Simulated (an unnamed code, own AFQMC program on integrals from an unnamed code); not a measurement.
# CH₂Si (triplet): quantum Monte Carlo beside coupled cluster at distance Si1–C2 = 2.471 Å, cc-pVDZ

Aim: compute CH₂Si (triplet) with auxiliary-field quantum Monte Carlo on the same integrals as coupled cluster, and set the energies side by side.

Program: unnamed code, Gaussian basis, and an in-house AFQMC program on its integrals; all values are calculated. Level of theory: cc-pVDZ, frozen cores. These are calculated values, not measurements.

The runs, in order: PBE (unrestricted); r2SCAN (unrestricted); PBE0 (unrestricted); B3LYP (unrestricted); wB97M-V (unrestricted); B2PLYP (unrestricted); CCSD(T) on UHF; CCSDT(Q) on UHF; Phaseless AFQMC, CISD trial on UHF; CCSD(T) on ROHF; CCSDT(Q) on ROHF; Phaseless AFQMC, CISD trial on ROHF; Phaseless AFQMC, single-determinant trial on ROHF.

1 further run of the same task is left out (it didn't finish). Runs told in other sessions of the task aren't counted.

## 1. The system

The geometry derives from a PBE0/def2-TZVP stationary point (not a proven minimum). One bond is set to the value named and the two fragments are kept rigid.

4 atoms, charge 0, spin multiplicity 3.

Atoms are counted from 1 here; the program's logs count them from 0.

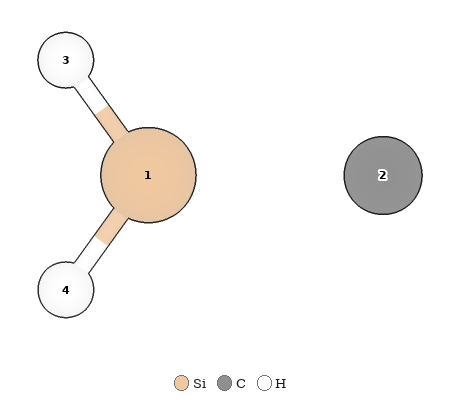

The geometry (silicon light orange, carbon grey, hydrogen white); atoms are numbered from 1 in the order of the file.

## 2. PBE (unrestricted)

Contents of in.yaml:

```yaml
crystal:
  periodic: [false, false, false]
  atoms:
    - {symbol: Si, position_ang: [0.000000, 0.000000, 0.663104]}
    - {symbol: C, position_ang: [0.000000, 0.000000, -1.807896]}
    - {symbol: H, position_ang: [0.000000, 1.212489, 1.533080]}
    - {symbol: H, position_ang: [0.000000, -1.212489, 1.533080]}
basis:
  gaussian: {orbitals: cc-pVDZ}
magnetization: {spin_polarized: true, initial_magnetization: 2}
hamiltonian: {xc: {name: PBE}}
output: {orbitals: {seedname: orbitals}}
```

Started as:

```
> dft run in.yaml --threads 1 --pin off --events-out ev --progress --plain --max-ram 1382MiB
```

Log:

```text
Functional definition: PBE
  name "PBE"
  cite "Perdew, Burke & Ernzerhof, Phys. Rev. Lett. 77, 3865 (1996) doi:10.1103/PhysRevLett.77.3865"
  parent pbe
  parameter kappa = 0.804
  parameter beta = 0.06672455060314922
  exchange = pbe_x(kappa = kappa, mu = beta*pi^2/3)
  correlation = pbe_c(beta = beta)
534 factors; their error is unknown
mean field evaluation 1: about -8930.9347 eV, gradient 1.9e1 eV
mean field evaluation 2: about -8888.5651 eV, gradient 5.9e1 eV
mean field evaluation 4: about -8933.4611 eV, gradient 5.6e0 eV
mean field evaluation 8: about -8933.7663 eV, gradient 5.2e-2 eV
mean field evaluation 16: about -8933.7550 eV, gradient 4.7e-5 eV
mean field evaluation 32: about -8930.3667 eV, gradient 2.8e-1 eV
mean field evaluation 64: about -8930.4308 eV, gradient 1.5e0 eV
mean field evaluation 96: about -8933.7550 eV, gradient 4.5e-6 eV
mean field -8933.75503889 eV, -328.3094421626 hartree, gradient 4.5e-6 eV, S^2 2.004979; 11 other end points of the search recorded, 0 dependent functions left out
reference -8933.75506921 eV, -328.3094432767 hartree; 12, 10 occupied and 30, 32 virtual orbitals, 534 factors
Total energy: -8933.75506921 eV, -328.3094432767 hartree
```

Wall time 7 s (1 thread of Intel Xeon Platinum 8259CL at 2.50GHz (Skylake/Cascade Lake), shared host).

From the report: ⟨S²⟩ of the determinant 2.005 (pure triplet: 2.00).

## 3. r2SCAN (unrestricted)

in.yaml, as its differences from that of step 2:

```diff
@@ -10,3 +10,2 @@
 magnetization: {spin_polarized: true, initial_magnetization: 2}
-hamiltonian: {xc: {name: PBE}}
-output: {orbitals: {seedname: orbitals}}
+hamiltonian: {xc: {name: r2SCAN}}
```

Same command.

Log:

```text
Functional definition: r2SCAN
  name "r2SCAN"
  cite "Furness, Kaplan, Ning, Perdew & Sun, J. Phys. Chem. Lett. 11, 8208 (2020) doi:10.1021/acs.jpclett.0c02405"
  cite "Furness, Kaplan, Ning, Perdew & Sun, J. Phys. Chem. Lett. 11, 9248 (2020) doi:10.1021/acs.jpclett.0c03077"
  parent r2scan
  parameter k0 = 0.174
  parameter k1 = 0.065
  parameter a1 = 4.9479
  exchange = r2scan_x(k0 = k0, k1 = k1, a1 = a1)
  correlation = r2scan_c
534 factors; their error is unknown
mean field evaluation 1: about -8935.8172 eV, gradient 1.6e1 eV
mean field evaluation 2: about -8906.8198 eV, gradient 5.0e1 eV
mean field evaluation 4: about -8937.7003 eV, gradient 3.7e0 eV
mean field evaluation 8: about -8937.8205 eV, gradient 7.9e-2 eV
mean field evaluation 16: about -8937.8206 eV, gradient 6.2e-5 eV
mean field evaluation 32: about -8936.9042 eV, gradient 1.2e0 eV
mean field -8937.82061250 eV, -328.4588492370 hartree, gradient 1.5e-5 eV, S^2 2.009673; 6 other end points of the search recorded, 0 dependent functions left out
reference -8937.82062144 eV, -328.4588495657 hartree; 12, 10 occupied and 30, 32 virtual orbitals, 534 factors
Total energy: -8937.82062144 eV, -328.4588495657 hartree
```

Wall time 6.5 s (1 thread of Intel Xeon Platinum 8259CL at 2.50GHz (Skylake/Cascade Lake), shared host).

From the report: ⟨S²⟩ of the determinant 2.010 (pure triplet: 2.00).

## 4. PBE0 (unrestricted)

in.yaml, as its differences from that of step 3:

```diff
@@ -10,2 +10,3 @@
 magnetization: {spin_polarized: true, initial_magnetization: 2}
-hamiltonian: {xc: {name: r2SCAN}}
+hamiltonian: {xc: {name: PBE0}}
+output: {orbitals: {seedname: orbitals}}
```

Launched as before.

Log, shortened:

```text
Functional definition: PBE0
  name "PBE0"
  cite "Adamo & Barone, J. Chem. Phys. 110, 6158 (1999) doi:10.1063/1.478522"
  cite "Perdew, Burke & Ernzerhof, Phys. Rev. Lett. 77, 3865 (1996) doi:10.1103/PhysRevLett.77.3865"
  parent pbe
[...]
402 factors; integrals over basis functions are off by at most 1.4e-3 eV
[...]
mean field -8934.37715530 eV, -328.3323045191 hartree, gradient 4.0e-5 eV, S^2 2.005946; 5 other end points of the search recorded, 0 dependent functions left out
reference -8934.37717786 eV, -328.3323053479 hartree; 12, 10 occupied and 30, 32 virtual orbitals, 402 factors
Total energy: -8934.37717786 eV, -328.3323053479 hartree
```

Wall time 2.3 s (1 thread of Intel Xeon Platinum 8259CL at 2.50GHz (Skylake/Cascade Lake), shared host).

From the report: ⟨S²⟩ of the determinant 2.006 (pure triplet: 2.00).

## 5. B3LYP (unrestricted)

in.yaml, as its differences from that of step 4:

```diff
@@ -10,3 +10,2 @@
 magnetization: {spin_polarized: true, initial_magnetization: 2}
-hamiltonian: {xc: {name: PBE0}}
-output: {orbitals: {seedname: orbitals}}
+hamiltonian: {xc: {name: B3LYP}}
```

The command is unchanged.

Log, shortened:

```text
Functional definition: B3LYP
  name "B3LYP"
  cite "Stephens, Devlin, Chabalowski & Frisch, J. Phys. Chem. 98, 11623 (1994) doi:10.1021/j100096a001"
  cite "Becke, Phys. Rev. A 38, 3098 (1988) doi:10.1103/PhysRevA.38.3098"
  cite "Lee, Yang & Parr, Phys. Rev. B 37, 785 (1988) doi:10.1103/PhysRevB.37.785"
  cite "Vosko, Wilk & Nusair, Can. J. Phys. 58, 1200 (1980) doi:10.1139/p80-159"
[...]
402 factors; integrals over basis functions are off by at most 1.4e-3 eV
[...]
mean field -8939.85214012 eV, -328.5335065001 hartree, gradient 4.9e-5 eV, S^2 2.005334; 3 other end points of the search recorded, 0 dependent functions left out
reference -8939.85234537 eV, -328.5335140427 hartree; 12, 10 occupied and 30, 32 virtual orbitals, 402 factors
Total energy: -8939.85234537 eV, -328.5335140427 hartree
```

Run time: 2 s. Hardware: 1 thread of Intel Xeon Platinum 8259CL at 2.50GHz (Skylake/Cascade Lake), shared host.

From the report: ⟨S²⟩ of the determinant 2.005 (pure triplet: 2.00).

## 6. wB97M-V (unrestricted)

in.yaml, as its differences from that of step 5:

```diff
@@ -10,2 +10,3 @@
 magnetization: {spin_polarized: true, initial_magnetization: 2}
-hamiltonian: {xc: {name: B3LYP}}
+hamiltonian: {xc: {name: wB97M-V}}
+output: {orbitals: {seedname: orbitals}}
```

Launched as before.

Log, shortened:

```text
Functional definition: wB97M-V
  name "wB97M-V"
  cite "Mardirossian & Head-Gordon, J. Chem. Phys. 144, 214110 (2016) doi:10.1063/1.4952647"
  cite "Becke, J. Chem. Phys. 107, 8554 (1997) doi:10.1063/1.475007"
  cite "Vydrov & Van Voorhis, J. Chem. Phys. 133, 244103 (2010) doi:10.1063/1.3521275"
  # Of w^i u^j: cxij and so on, Table III.
[...]
  gx(w, u) = 1 - cx + cx01*u + cx10*w
  gss(w, u) = css00 + css04*u^4 + css10*w + css20*w^2 + css43*w^4*u^3
  gos(w, u) = cos00 + cos10*w + (cos20 + cos21*u)*w^2 + (cos60 + cos61*u)*w^6
[...]
      + integral(e_c_pw_mod_opposite_spin*gos(b97_w_opposite, b97_u_opposite)) + vv10(b, c)
402 factors; integrals over basis functions are off by at most 1.4e-3 eV
142 factors; integrals over basis functions are off by at most 3.1e-5 eV
[...]
mean field -8937.80034471 eV, -328.4581044094 hartree, gradient 3.1e-5 eV, S^2 2.027066; 6 other end points of the search recorded, 0 dependent functions left out
reference -8937.80037692 eV, -328.4581055929 hartree; 12, 10 occupied and 30, 32 virtual orbitals, 402 factors
Total energy: -8937.80037692 eV, -328.4581055929 hartree
```

Wall time 7.5 s (1 thread of Intel Xeon Platinum 8259CL at 2.50GHz (Skylake/Cascade Lake), shared host).

From the report: ⟨S²⟩ of the determinant 2.027 (pure triplet: 2.00).

## 7. B2PLYP (unrestricted)

in.yaml, as its differences from that of step 6:

```diff
@@ -10,3 +10,3 @@
 magnetization: {spin_polarized: true, initial_magnetization: 2}
-hamiltonian: {xc: {name: wB97M-V}}
-output: {orbitals: {seedname: orbitals}}
+hamiltonian: {xc: {name: B2PLYP}}
+correlation: {electrons: outside_noble_gas}
```

Same command.

Log, shortened:

```text
Functional definition: B2PLYP
  name "B2PLYP"
  cite "Grimme, J. Chem. Phys. 124, 034108 (2006) doi:10.1063/1.2148954"
  cite "Becke, Phys. Rev. A 38, 3098 (1988) doi:10.1103/PhysRevA.38.3098"
  cite "Lee, Yang & Parr, Phys. Rev. B 37, 785 (1988) doi:10.1103/PhysRevB.37.785"
[...]
402 factors; integrals over basis functions are off by at most 1.4e-3 eV
[...]
mean field -8932.76427432 eV, -328.2730322362 hartree, gradient 8.1e-6 eV, S^2 2.009237; 4 other end points of the search recorded, 0 dependent functions left out
6 core orbitals not correlated: weight in the atoms' cores, before any rotation towards them, 1.000 or more for the frozen orbitals, at most 0.000 for the correlated occupied ones
reference -8932.76440530 eV, -328.2730370495 hartree; 6, 4 occupied and 30, 32 virtual orbitals, 402 factors
second order -6.04507258 eV of doubles, -0.00000000 eV of singles
Total energy: -8934.39657489 eV, -328.3330181758 hartree
```

It took 3.9 s on 1 thread of Intel Xeon Platinum 8259CL at 2.50GHz (Skylake/Cascade Lake), shared host.

From the report: ⟨S²⟩ of the determinant 2.009 (pure triplet: 2.00).

## 8. CCSD(T) on UHF

in.yaml, as its differences from that of step 7:

```diff
@@ -10,3 +10,2 @@
 magnetization: {spin_polarized: true, initial_magnetization: 2}
-hamiltonian: {xc: {name: B2PLYP}}
-correlation: {electrons: outside_noble_gas}
+correlation: {method: ccsd_t, electrons: outside_noble_gas, hamiltonian_folder: ham}
```

Same command.

Log, shortened:

```text
Functional definition: HF
  name "HF"
  cite "Fock, Z. Phys. 61, 126 (1930) doi:10.1007/BF01340294"
  parent pbe
[...]
402 factors; integrals over basis functions are off by at most 1.4e-3 eV
[...]
mean field -8917.63424149 eV, -327.7170137853 hartree, gradient 1.6e-6 eV, S^2 2.327159; 38 other end points of the search recorded, 0 dependent functions left out
determinant -8917.63424149 eV, -327.7170137853 hartree, with singles and doubles -8923.15282469 eV, -327.9198179773 hartree
determinant -8917.22807601 eV, -327.7020874789 hartree, with singles and doubles -8923.08991527 eV, -327.9175060985 hartree
determinant -8917.12749964 eV, -327.6983913658 hartree, with singles and doubles -8923.09730656 eV, -327.9177777236 hartree
determinant -8917.10892763 eV, -327.6977088570 hartree, with singles and doubles -8922.25956483 eV, -327.8869912827 hartree
[...]
determinant -8917.12749964 eV, -327.6983913658 hartree, with singles and doubles -8923.14804807 eV, -327.9196424394 hartree
determinant -8917.04889360 eV, -327.6955026468 hartree, with singles and doubles -8923.18891930 eV, -327.9211444297 hartree
determinant -8917.57879332 eV, -327.7149761027 hartree, with singles and doubles -8923.21355407 eV, -327.9220497407 hartree
6 core orbitals not correlated: weight in the atoms' cores, before any rotation towards them, 1.000 or more for the frozen orbitals, at most 0.000 for the correlated occupied ones
reference -8917.63424149 eV, -327.7170137853 hartree; 6, 4 occupied and 30, 32 virtual orbitals, 402 factors
second order -4.09617508 eV of doubles, -0.00000000 eV of singles
cycle   1  -5.57990673 eV  change    3.0e-6 eV  update   3.5e-6
perturbative correction -0.25570947 eV, -0.0093971498 hartree
WARN: the results are in doubt because among natural orbitals full CI differs from the method by -0.093 eV
Total energy: -8923.46985770 eV, -327.9314687253 hartree
In doubt: among natural orbitals full CI differs from the method by -0.093 eV
```

Run time: 24 s. Hardware: 1 thread of Intel Xeon Platinum 8259CL at 2.50GHz (Skylake/Cascade Lake), shared host.

From the report: ⟨S²⟩ of the determinant 2.327 (pure triplet: 2.00); correlation -5.8356 eV; T1 0.100; largest double amplitude 0.12. The program marks this result as in doubt; its last lines say why.

This run also writes the integrals to the folder ham.

## 9. CCSDT(Q) on UHF

in.yaml, as its differences from that of step 8:

```diff
@@ -10,2 +10,2 @@
 magnetization: {spin_polarized: true, initial_magnetization: 2}
-correlation: {method: ccsd_t, electrons: outside_noble_gas, hamiltonian_folder: ham}
+correlation: {method: ccsdt_q, electrons: outside_noble_gas}
```

The command is unchanged.

Log, shortened:

```text
Functional definition: HF
  name "HF"
  cite "Fock, Z. Phys. 61, 126 (1930) doi:10.1007/BF01340294"
  parent pbe
[...]
778 factors; integrals over basis functions are off by at most 2.0e-7 eV
[...]
mean field -8917.63427657 eV, -327.7170150742 hartree, gradient 1.7e-6 eV, S^2 2.327170; 38 other end points of the search recorded, 0 dependent functions left out
determinant -8917.63427657 eV, -327.7170150742 hartree, with singles and doubles -8923.15285919 eV, -327.9198192451 hartree
determinant -8917.22811741 eV, -327.7020890007 hartree, with singles and doubles -8923.08994861 eV, -327.9175073239 hartree
determinant -8917.12753752 eV, -327.6983927578 hartree, with singles and doubles -8923.09733883 eV, -327.9177789094 hartree
determinant -8917.10896061 eV, -327.6977100688 hartree, with singles and doubles -8922.25958688 eV, -327.8869920930 hartree
[...]
determinant -8917.12753752 eV, -327.6983927578 hartree, with singles and doubles -8923.14808262 eV, -327.9196437094 hartree
determinant -8917.04893018 eV, -327.6955039913 hartree, with singles and doubles -8923.18895430 eV, -327.9211457158 hartree
determinant -8917.57882320 eV, -327.7149772006 hartree, with singles and doubles -8923.21359042 eV, -327.9220510766 hartree
6 core orbitals not correlated: weight in the atoms' cores, before any rotation towards them, 1.000 or more for the frozen orbitals, at most 0.000 for the correlated occupied ones
reference -8917.63427657 eV, -327.7170150742 hartree; 6, 4 occupied and 30, 32 virtual orbitals, 778 factors
second order -4.09620087 eV of doubles, -0.00000000 eV of singles
cycle   1  -4.91474920 eV  change   -8.2e-1 eV  update   9.7e-2
[...]
cycle  39  -5.97873120 eV  change   -2.9e-7 eV  update   2.2e-7
perturbative correction -0.04050827 eV, -0.0014886516 hartree
Total energy: -8923.65351604 eV, -327.9382180447 hartree
```

Run time: 57 s. Hardware: 1 thread of Intel Xeon Platinum 8259CL at 2.50GHz (Skylake/Cascade Lake), shared host; peak memory 0.3 GiB.

From the report: ⟨S²⟩ of the determinant 2.327 (pure triplet: 2.00); correlation -6.0192 eV; T1 0.136; largest double amplitude 0.20.

## 10. Phaseless AFQMC, CISD trial on UHF

It reads the integrals that the CCSD(T) run on this determinant wrote.

Started as:

```
> afqmc ham --method phaseless --trial cisd --walkers 60 --populations 1 --least-time 40 --time-step 0.005 --steps-per-block 50 --equilibration-blocks 40 --max-blocks 300 --target-error 0.00076 --factor-cut 1e-05 --start spin_pure --seed 2232 --release-times 0.24,0.51,0.99,1.62,2.4 --release-step 0.03 --release-every 4 --taylor-order 6
```

Log:

```text
orbitals 36  electrons 6 4  factors 257 of 402
reference energy -327.71701379 Eh
CCSD correlation -0.20505719 Eh in 22 cycles, weight of the determinant in the CISD state 0.7007
energy of the start -327.903205 Eh
 block  time / (1/Eh)  mean weight  energy / Eh
     1     0.250  1.0001  -327.908059
     2     0.500  1.0007  -327.912327
     3     0.750  1.0014  -327.914910
     4     1.000  1.0000  -327.920250
     5     1.250  1.0002  -327.919955
     6     1.500  1.0024  -327.924310
     7     1.750  0.9991  -327.927345
     8     2.000  0.9991  -327.922471
     9     2.250  1.0001  -327.922608
    10     2.500  1.0024  -327.922496
    17     4.250  1.0000  -327.936310
    25     6.250  1.0005  -327.934497
    33     8.250  0.9996  -327.928390
    41    10.250  1.0019  -327.931435
    49    12.250  1.0001  -327.934416
    57    14.250  0.9999  -327.933057
    65    16.250  0.9988  -327.928832
    73    18.250  1.0009  -327.940369
    81    20.250  1.0009  -327.922679
    89    22.250  0.9984  -327.935310
    97    24.250  1.0005  -327.922767
   105    26.250  0.9994  -327.941212
   113    28.250  1.0012  -327.933823
   121    30.250  0.9976  -327.936574
   129    32.250  1.0001  -327.928371
   137    34.250  1.0017  -327.934465
   145    36.250  0.9993  -327.942112
   153    38.250  1.0006  -327.933474
   161    40.250  0.9995  -327.938947
   169    42.250  1.0007  -327.937103
   177    44.250  1.0002  -327.938436
   185    46.250  1.0018  -327.917302
   193    48.250  0.9977  -327.922130
   201    50.250  0.9997  -327.926994
   209    52.250  1.0008  -327.939872
   217    54.250  0.9988  -327.931149
   225    56.250  1.0005  -327.938622
   233    58.250  1.0011  -327.930764
   241    60.250  1.0002  -327.934475
   249    62.250  1.0005  -327.932652
   257    64.250  1.0003  -327.942066
   265    66.250  1.0008  -327.937898
   273    68.250  0.9980  -327.933557
   281    70.250  0.9999  -327.930484
   289    72.250  0.9980  -327.942289
   297    74.250  1.0006  -327.939917
   305    76.250  0.9984  -327.939200
   313    78.250  0.9984  -327.934820
   321    80.250  1.0003  -327.926339
   329    82.250  0.9984  -327.938292
   337    84.250  1.0005  -327.925242
blocks merged  error / Eh  count
     1  0.000437  300
     2  0.000568  150
     4  0.000685  75
     8  0.000853  37
    16  0.001045  18
    32  0.001406  9
released: time / (1/Eh)  energy / Eh  error  mean overlap
  0.24  -327.936997  0.001262  0.9960
  0.51  -327.937720  0.001032  0.9814
  0.99  -327.936516  0.001087  0.9874
  1.62  -327.937190  0.001397  0.9711
  2.40  -327.938625  0.001674  0.9607
energy -327.935809 +/- 0.001045 Eh
```

Energy -8923.5880 ± 0.0284 eV. Caveats: constraint bias not in the error; large difference. The error still grows with block length (0.0232 to 0.0383 eV), so the bar may be too small.

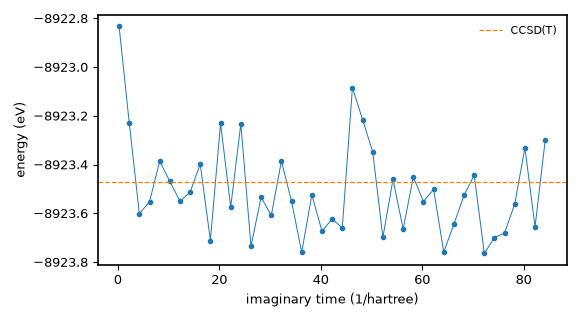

Block energies along the walk.

## 11. CCSD(T) on ROHF

in.yaml, as its differences from that of step 9:

```diff
@@ -9,3 +9,3 @@
   gaussian: {orbitals: cc-pVDZ}
-magnetization: {spin_polarized: true, initial_magnetization: 2}
-correlation: {method: ccsdt_q, electrons: outside_noble_gas}
+magnetization: {spin_polarized: false, initial_magnetization: 2}
+correlation: {method: ccsd_t, electrons: outside_noble_gas, hamiltonian_folder: ham}
```

Started as:

```
> dft run in.yaml --threads 1 --pin off --events-out ev --progress --plain --max-ram 1382MiB
```

Log, shortened:

```text
Functional definition: HF
  name "HF"
  cite "Fock, Z. Phys. 61, 126 (1930) doi:10.1007/BF01340294"
  parent pbe
[...]
402 factors; integrals over basis functions are off by at most 1.4e-3 eV
[...]
mean field -8917.44372637 eV, -327.7100124835 hartree, gradient 1.9e-6 eV, S^2 2.000000; 18 other end points of the search recorded, 0 dependent functions left out
[...]
determinant -8917.44372637 eV, -327.7100124835 hartree, with singles and doubles -8923.21443956 eV, -327.9220822819 hartree
determinant -8916.89715743 eV, -327.6899264457 hartree, with singles and doubles -8923.14133905 eV, -327.9193958876 hartree
determinant -8916.88308375 eV, -327.6894092473 hartree, with singles and doubles -8923.16832946 eV, -327.9203877669 hartree
determinant -8916.50657251 eV, -327.6755727146 hartree, with singles and doubles -8922.48338919 eV, -327.8952166762 hartree
[...]
determinant -8917.44372637 eV, -327.7100124835 hartree, with singles and doubles -8923.24119596 eV, -327.9230655615 hartree
determinant -8916.89715743 eV, -327.6899264457 hartree, with singles and doubles -8923.16089730 eV, -327.9201146400 hartree
determinant -8916.88308375 eV, -327.6894092473 hartree, with singles and doubles -8923.17724551 eV, -327.9207154258 hartree
6 core orbitals not correlated: weight in the atoms' cores, before any rotation towards them, 1.000 or more for the frozen orbitals, at most 0.000 for the correlated occupied ones
reference -8916.88308375 eV, -327.6894092473 hartree; 6, 4 occupied and 30, 32 virtual orbitals, 402 factors
second order -5.01736282 eV of doubles, -0.08265028 eV of singles
cycle   1  -5.78132301 eV  change   -8.0e-1 eV  update   1.1e-1
[...]
cycle  17  -6.29416151 eV  change   -6.0e-6 eV  update   6.2e-6
perturbative correction -0.34196810 eV, -0.0125670959 hartree
WARN: these amplitudes may be one of several solutions (largest doubles amplitude 0.14, level shift 0.57 eV)
Total energy: -8923.51921335 eV, -327.9332825122 hartree
```

Run time: 16 s. Hardware: 1 thread of Intel Xeon Platinum 8259CL at 2.50GHz (Skylake/Cascade Lake), shared host.

From the report: correlation -6.6361 eV; T1 0.061; largest double amplitude 0.14. The report flags that the cluster equations may have other roots.

This run also writes the integrals to the folder ham.

(Continued in part 2 of 2.)
